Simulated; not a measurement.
# One crystal, many levels of theory: WS2 (layers cut from the bulk crystal), part 2 of 2

Wanted: a ladder of band gaps for WS2 (layers cut from the bulk crystal), from density functionals to G0W0.

Density functionals, hybrids and G0W0, plane waves, PAW. Known limits of the many-body steps: finite bands, screening cutoff and k mesh; no spin-orbit coupling in G0W0; screening cutoff under 40 eV in some runs.

So far. Step 3 (PBE+SOC on the 9×9×1 mesh): Over mesh and listed points the gap is 1.076 eV, from k = Γ to k = (0.167, 0.167, 0.000). The least direct gap found is 1.644 eV, at k = (0.333, 0.333, 0.000). On the 9×9×1 mesh alone the same run gives 1.177 eV, so that mesh misses an edge of PBE+SOC: 1.177 − 1.076 = +0.101 eV. PBE+SOC against PBE: 1.076 − 1.131 = −0.055 eV, with the same mesh, set of files (read in its fully relativistic form for the spin-orbit run) and cutoff, and both edges at the same k points.

**5. G0W0@PBE, 9×9×1 mesh, 617 empty bands, screening to 70 eV, PAW set soft_1 files**

G0W0 replaces the xc potential by a self-energy built once from the orbitals of the start. Levels are corrected in the window of bands that the input names, at points of the mesh.

This step: G0W0 on PBE, plane waves, PAW; PAW set soft_1.

input.yaml reads:

```yaml
crystal:
  lattice:
    - [3.1561069924, 0.0, 0.0]
    - [-1.5780534962, 2.7332688324, 0.0]
    - [0.0, 0.0, 53.8]
  atoms:
    - { symbol: S, position: [0.6666666667, 0.3333333333, 0.3577893293] }
    - { symbol: W, position: [0.3333333333, 0.6666666667, 0.3870972833] }
    - { symbol: S, position: [0.6666666667, 0.3333333333, 0.4163693837] }
    - { symbol: S, position: [0.3333333333, 0.6666666667, 0.4707397701] }
    - { symbol: W, position: [0.6666666667, 0.3333333333, 0.5] }
    - { symbol: S, position: [0.3333333333, 0.6666666667, 0.5292602299] }
    - { symbol: S, position: [0.6666666667, 0.3333333333, 0.5836306163] }
    - { symbol: W, position: [0.3333333333, 0.6666666667, 0.6129027167] }
    - { symbol: S, position: [0.6666666667, 0.3333333333, 0.6422106707] }
  periodic: [true, true, false]
kpoints:
  mp_grid: { grid: [9, 9, 1] }
hamiltonian:
  xc: pbe
  pseudopotentials: { kind: paw, paw: { folder: soft_1 } }
scf:
  occupations: { method: fixed }
  convergence: { dr2_threshold: 1.0e-10 }
gw:
  n_empty_bands: 617
  ecut_chi: 70.0
  qp_bands: [v3, c3]
  qp_kpoints: band_edges
  screening: { model: contour_deformation }
```

Run with:

```bash
$ dft run input.yaml --threads 2 --pin off --max-ram 73728MiB --backend cuda --events-out ev --progress --plain --runs-dir out --devices 1 --max-vram 13GiB
```

Numbers of over 12 decimals in the logs are rounded to 6 here.

The log of the run:

```text
GPUs: using 1 of 1 available (devices: 1).
[...]
GPU FFT provider: cuFFT
GPU libraries: cuBLAS 13.8.2, cuFFT 12.4.0, cuSOLVER 12.3.4
Crystal: 9 atoms, lattice volume = 464.105 Å³
Basis set: ecut = 420 eV, 8963 PW (Γ)
Bands: 48, of which v1, the nominal top of the filled ones, is band 39 counted from 1 (38 counted from 0)
Symmetry: 12 space group operations
[...]
k-points: 12 of 81 (time reversal used)
[...]
1    38     -5.7060   -19.0434     1.0869   -17.8744  0.7504    -5.7883    -5.7881  root
[...]
11    39     -5.6202   -18.9641     0.5771   -18.3543  0.7547    -5.6529    -5.6529  root
    11    40     -3.7674   -15.8481    -3.5104   -19.9093  0.7571    -3.2118    -3.2166  root
    11    41     -3.7546   -15.8442    -3.4989   -19.9141  0.7530    -3.1780    -3.1836  root
    11    42     -3.7545   -15.8476    -3.4989   -19.9176  0.7530    -3.1778    -3.1834  root
[key lines of the parts left out:]
SCF converged after 14 iterations
Free energy (F): -36577.432149 eV
Fermi energy:    -5.130418 eV
```

Run time: 1.9 min. Hardware: 1 × NVIDIA H100 80GB HBM3 (shared by 6 runs) with 2 threads of AMD EPYC 7R13 (Zen 3), shared host; peak memory 3.4 GiB.

This step gave:

```
bands summed                                    : 656
plane waves in the screening matrix             : 601
G0W0 gap over the corrected points              : 1.718 eV
k of the valence top                            : 0, 0, 0
k of the conduction bottom                      : 0.1111, 0.2222, 0
starting gap on the mesh                        : 1.233 eV
Z at the valence top                            : 0.7543
Z at the conduction bottom                      : 0.7605
least direct G0W0 gap over the corrected points : 2.436 eV
```

Over 9 of 12 irreducible mesh points the G0W0 gap is 1.718 eV, from k = Γ to k = (0.111, 0.222, 0.000). The PBE gap of this run on the mesh is 1.233 eV. The two states that bound the G0W0 gap lie that far apart at the start, so the correction of the gap is 1.718 − 1.233 = +0.485 eV.

**6. The ladder**

Each gap is the least one over the points named; times are wall times on shared hosts, not benchmarks. A G0W0 time includes the run's own self-consistent start. Runs with listed points see these and the mesh alone, so an edge that moves elsewhere is missed. Rows marked * are further runs, not shown as steps, whose inputs differ from the G0W0 step on the same start in the columns given; solver thresholds can differ too.

| level | mesh | files, cutoff | bands summed, screening | points | gap (eV) | valence top | conduction bottom | least direct gap (eV) | time |
| --- | --- | --- | --- | --- | --- | --- | --- | --- | --- |
| PBE | 9×9×1 | soft_1 PAW, 420 eV | - | mesh and path | 1.131 | Γ | (0.167, 0.167, 0.000) | 1.853 | 7 s |
| PBE+SOC | 9×9×1 | soft_1 PAW, 420 eV | - | mesh and listed points | 1.076 | Γ | (0.167, 0.167, 0.000) | 1.644 | 10 s |
| HSE06 | 9×9×1 | soft_1 PAW, 420 eV | - | mesh and listed points | 1.672 | Γ | (0.167, 0.167, 0.000) | 2.341 | 89 s |
| G0W0@PBE* | 9×9×1 | soft_1 PAW, 420 eV | 285, 38 eV | 9 of 12 irreducible mesh points | 1.670 | Γ | (0.111, 0.222, 0.000) | 2.460 | 56 s |
| G0W0@PBE | 9×9×1 | soft_1 PAW, 420 eV | 656, 70 eV | 9 of 12 irreducible mesh points | 1.718 | Γ | (0.111, 0.222, 0.000) | 2.436 | 1.9 min |

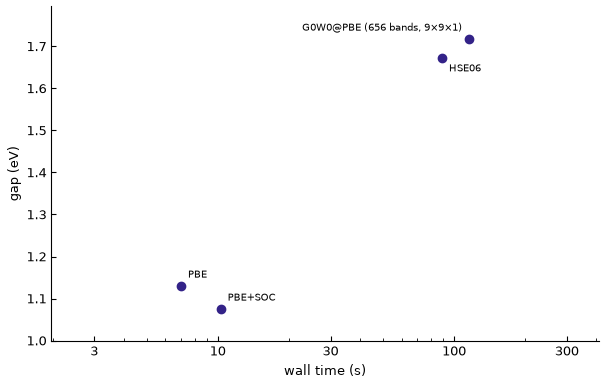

Gap against wall time for the runs shown as steps.

**7. Outcome**

* PBE, over mesh and path: 1.131 eV
* PBE+SOC, over mesh and listed points: 1.076 eV
* HSE06, over mesh and listed points: 1.672 eV
* G0W0@PBE (656 bands, 9×9×1), over 9 of 12 irreducible mesh points: 1.718 eV
* known limits: finite bands, screening cutoff and k mesh; no spin-orbit coupling in G0W0; screening cutoff under 40 eV in some runs

**Reading.** The rows run from 1.076 eV (PBE+SOC) to 1.718 eV (G0W0@PBE (656 bands, 9×9×1)). They differ in bands and screening cutoff of G0W0 and the points over which the gap was sought as well as in level, so only pairs that share these are like for like. PBE+SOC against PBE: 1.076 − 1.131 = −0.055 eV, with the same mesh, set of files (read in its fully relativistic form for the spin-orbit run) and cutoff, and both edges at the same k points. The spin-orbit run sees mesh and listed points alone, so its gap is an upper bound: the coupling can move an edge off these points, the more so as this crystal has no centre of inversion, and the change over the zone, its sign included where it is small, is not known. HSE06 against PBE: 1.672 − 1.131 = +0.541 eV, with the same mesh, files and cutoff, and both edges at the same k points. G0W0@PBE (656 bands, 9×9×1) moves the gap of its own start on the mesh by 1.718 − 1.233 = +0.485 eV, between the same two levels. Over mesh and path, PBE puts the conduction bottom at k = (0.167, 0.167, 0.000), where no G0W0 correction was computed. The G0W0 gap over the whole zone is therefore not known from this run; at its settings it can only be equal to or under the 1.718 eV found, and no correction is carried over from another point. For the start itself the gap is 1.131 eV over mesh and path and 1.233 eV on the mesh of the G0W0 run. What spin-orbit coupling does to the G0W0 levels was not computed, so no sum with the G0W0 gap is formed. For G0W0@PBE: from 285 bands and 38 eV to 656 bands and 70 eV the gap moves by 1.718 − 1.670 = +0.048 eV; bands and screening cutoff rise together, so their parts are not told apart. Two runs can't test a law of convergence, so the limit is not known. The G0W0 runs are scalar-relativistic. No pair of G0W0 runs that differ in the mesh alone is shown (9×9×1 is a supercell whose nearest images lie 28 Å apart), so the error from the mesh is not known here. G0W0 is shown with one set of atomic data (soft_1 PAW), so the error from the files is not known here. A screening cutoff under 40 eV is crude: G0W0@PBE with 285 bands at 38 eV.

[Paths, hosts, dates, memory and timing lines, banners, echoed tables and standing remarks are left out of the program output.]

[Logs are printed without paths, hosts, clocks, repeated set-up lines and the standing remarks that a program may print on its own settings, such as how far it seeks lower states.]

[Runs of the session that timed out or met a known fault of the program may be left out.]

[Cells called generated may have been cut or substituted from an entry of the Crystallography Open Database or the Materials Project.]

[Hosts, paths, dates, database ids (printed as entryN), source tags and the programs' standing remarks are cut or masked in the printed files.]
